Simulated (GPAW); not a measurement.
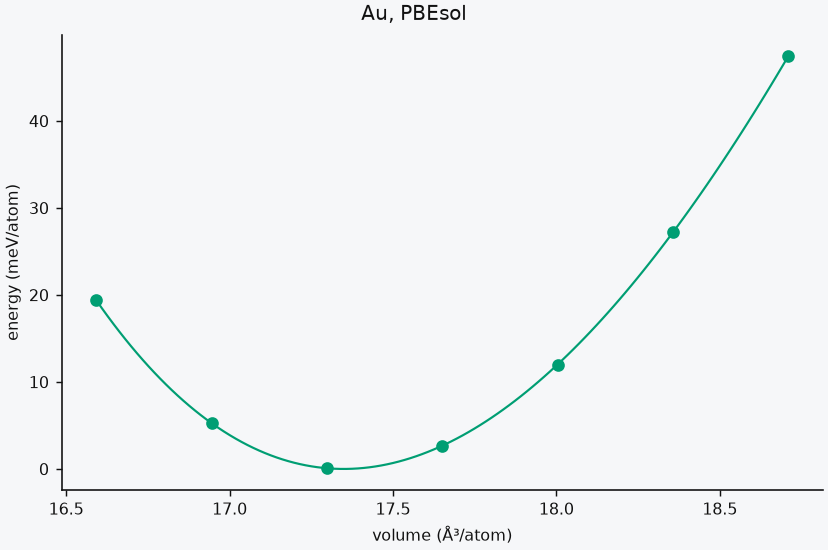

The picture above shows the energy against volume for Au, space group Cmcm (No. 63).

The given structure:
```xyz
2
Lattice="1.4113 -2.5559 0.0000 1.4113 2.5559 0.0000 0.0000 0.0000 4.8932" Properties=species:S:1:pos:R:3 pbc="T T T"
Au    1.4113    0.8451    1.2233
Au    1.4113   -0.8451    3.6699
```

Method: PAW DFT in plane waves, on a grid or in atomic orbitals, no spin polarisation; energies at scaled volumes of the given cell, shape and fractions fixed, counted from the fit's minimum, third-order Birch-Murnaghan fit (GPAW 26.7.0). Level: PBEsol.

| setting | value |
| --- | --- |
| k mesh | 11×11×6 |
| occupations | Fermi–Dirac |
| smearing width | 0.05 eV |
| potentials | PAW data sets made by gpaw setup for the functional |
| wave cutoff | 600 eV |
| program settings | basis pw |

From this curve and the settings, what does the calculation give for the pressure at the same points?

The pressure falls from 8.59 GPa at volume 16.59 Å³/atom to −10.28 GPa at 18.71 Å³/atom, and changes sign near 17.35 Å³/atom.

```csv
volume (Å³/atom),pressure (GPa)
16.59,8.59
16.94,4.24
17.30,0.45
17.65,-2.83
18.00,-5.68
18.36,-8.14
18.71,-10.28
```

Limits of the calculation: spin-orbit coupling left out, heavy elements; shape and atomic fractions are frozen while scaling, which makes layered, chain and framework solids too stiff.

Time and hardware: the PBEsol equation of state behind this (2 atoms in its input) needed 9.8 min of wall time on one thread of Arm Neoverse V2. The host was shared with other jobs.
